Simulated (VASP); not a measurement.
# Sc₃CoC₄: density of states

Sc₃CoC₄ (space group Immm, No. 71); a = 3.438 Å, b = 4.325 Å and c = 11.943 Å. Computed with r²SCAN in VASP (12 × 12 × 12 k-points). The cell was relaxed with r²SCAN. Zero is the Fermi level.

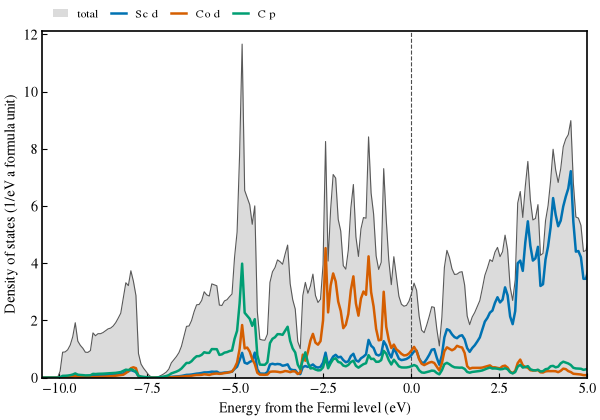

At the Fermi level there are 2.9 states per eV and formula unit. Free of electron–phonon enhancement, the electronic heat capacity that goes with it has γ = 6.7 mJ/(mol K²). From about −7.2 eV up to zero the filled states follow one another without a break and hold 26 electrons a formula unit. Below them, between −10.0 and −7.5 eV, lie states for 4 electrons. The run's other 28 electrons a formula unit lie deeper. The run allowed for magnetic moments and ended with none. The curves by orbital count only what lies inside spheres round the atoms. Sc₃CoC₄ is reported in other crystal structures too.

Measured cost: 28 min on 4 MPI ranks of Intel Xeon 6975P-C (Granite Rapids), shared host (VASP, SCF and DOS, r2SCAN, spin-polarised, Sc3CoC4, 8 atoms, k-mesh 12×12×12, cutoff 520 eV).
